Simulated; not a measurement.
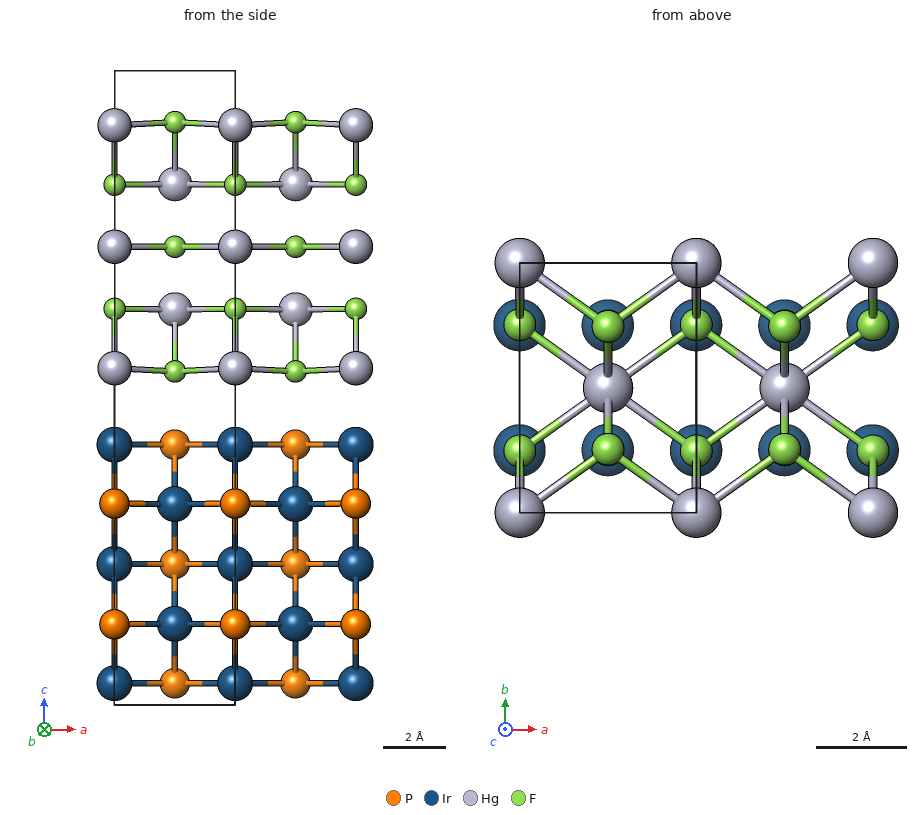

A ball-and-stick picture of a periodic stack of two materials, seen from the side and from above; the box is the simulation cell in a reduced setting, and 2×1 cells are drawn in the plane (a layer on the cell's face shows at both ends).

### Give the two components and their Miller indices.

PIr2 (1 1 0) (Fm-3m, 15 atoms) and HgF2 (1 1 0) (Fm-3m, 15 atoms).

### Give the in-plane cell and the period of the stack.

The in-plane vectors are 3.95 and 5.59 Å long, those of PIr2, to which HgF2 is strained; the stack repeats after 20.8 Å.

The atoms and the stacking vector were relaxed with the program, DFT PBE, scalar-relativistic, plane waves, PAW, the in-plane cell held. The two parents, named as they started, are listed structures, not always the stable forms, and thin layers can change their stacking on relaxation.

Cost: the PBE cell relaxation behind this (30 atoms in its input) needed 27 min (wall time) on 4 threads of Arm Neoverse V1, with a peak memory of 4.5 GiB. The host was shared, so the time is rough. The program was a development build.
